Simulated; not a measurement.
# Zone-centre vibrations of HfO₂

HfO₂ in the cubic space group Fm3̄m, a = 5.002 Å. Zone-centre modes computed with LDA by linear response (a plane-wave cutoff of 420 eV and 8 × 8 × 8 k-points), at the computed lattice constants. Each line is drawn with a width of 12 cm⁻¹, chosen for the plot; the lines are those of transverse modes, and the longitudinal ones of polar modes lie higher.

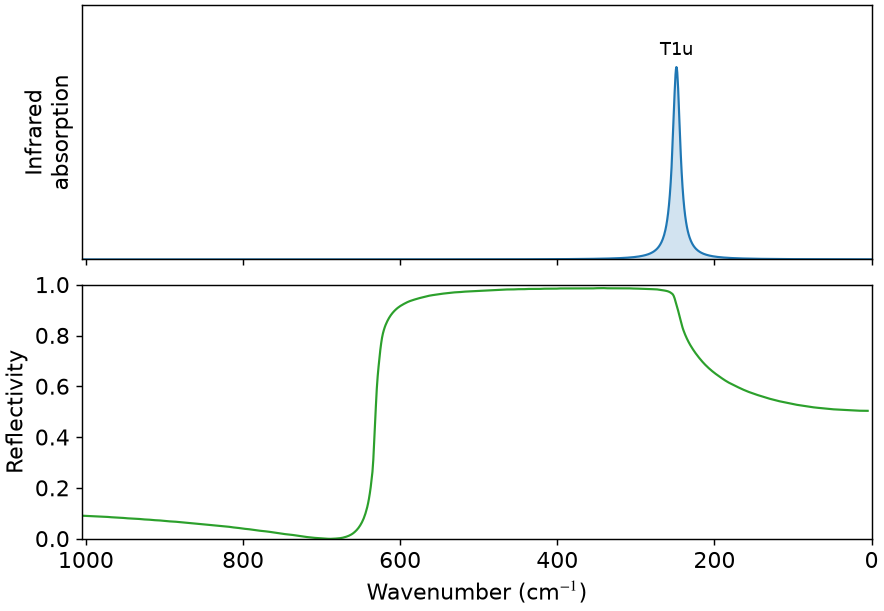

**At which wavenumber is the strongest infrared line?** 248.3 cm⁻¹.

**How many lines does the infrared spectrum show, counting those above 3 % of the strongest?** One, although there are 6 optical modes at the zone centre.

| frequency (cm⁻¹) | modes | symmetry | infrared (strongest = 100) |
| --- | --- | --- | --- |
| 248.3 | 3 | T1u | 100 |
| 596.5 | 3 | T2g | 0 |

More than 80 % of the light is reflected from about 235 to 620 cm⁻¹: the reststrahlen band. The reflectivity treats each mode as an oscillator whose damping is assumed to be 2 % of its frequency.

Pure HfO₂ takes this form only at high temperature.

Measured cost: 11 s on 8 threads of Arm Neoverse N1, shared host (DFPT phonons, LDA, HfO2, 3 atoms, k-mesh 8×8×8, cutoff 420 eV).
